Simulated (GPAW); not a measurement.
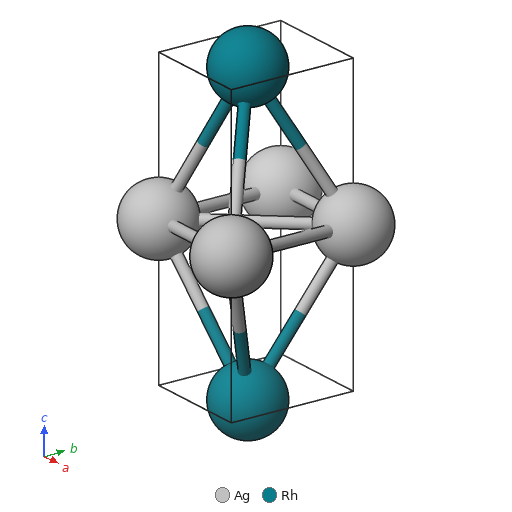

System: AgRh, space group P-6m2 (No. 187). The picture shows the conventional cell.

The given structure:
```yaml
crystal:
  lattice:
    - [2.77759, 0.00000, 0.00000]
    - [-1.38879, 2.40546, 0.00000]
    - [0.00000, 0.00000, 4.80860]
  atoms:
    - { symbol: Ag, position: [0.00000, 0.00000, 0.50000] }
    - { symbol: Rh, position: [0.66667, 0.33333, 0.00000] }
```

Calculation (GPAW 26.7.0): PAW DFT in plane waves, on a grid or in atomic orbitals, no spin polarisation; energies at scaled volumes of the given cell, shape and fractions fixed, counted from the fit's minimum, third-order Birch-Murnaghan fit. Level: PBE.

- k mesh: 11×11×6
- occupations: Fermi–Dirac
- smearing width: 0.05 eV
- potentials: GPAW PAW data sets (gpaw data 1.2.1)
- wave cutoff: 600 eV
- program settings: basis pw

What does the calculation give for the energy against volume? The volume takes the values 15.10, 15.42, 15.74, 16.06, 16.39, 16.71, 17.03 Å³/atom.

A third-order Birch–Murnaghan fit gives V0 = 15.89 Å³/atom, B0 = 156 GPa and B′ = 5.5. The energy is 21.27 meV/atom at volume 15.10 Å³/atom and 34.13 meV/atom at 17.03 Å³/atom; the lowest computed point is at volume 15.74 Å³/atom (0.67 meV/atom), in a single well.

```
volume (Å³/atom)  energy (meV/atom)
           15.10              21.27
           15.42               7.14
           15.74               0.67
           16.06               0.91
           16.39               7.04
           16.71              18.33
           17.03              34.13
```

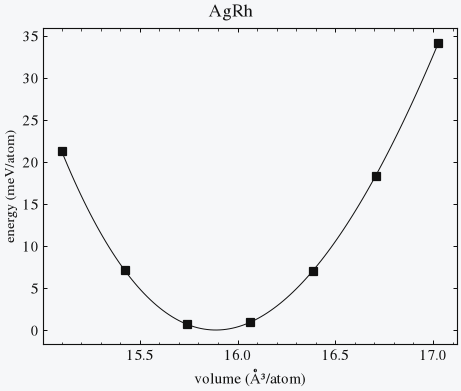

Keep in mind: shape and atomic fractions are frozen while scaling, which makes layered, chain and framework solids too stiff.

Time and hardware: the PBE equation of state behind this (2 atoms in its input) took 2.7 min on one thread of AMD EPYC 7B13 (Zen 3). The host was shared, so the time is rough.
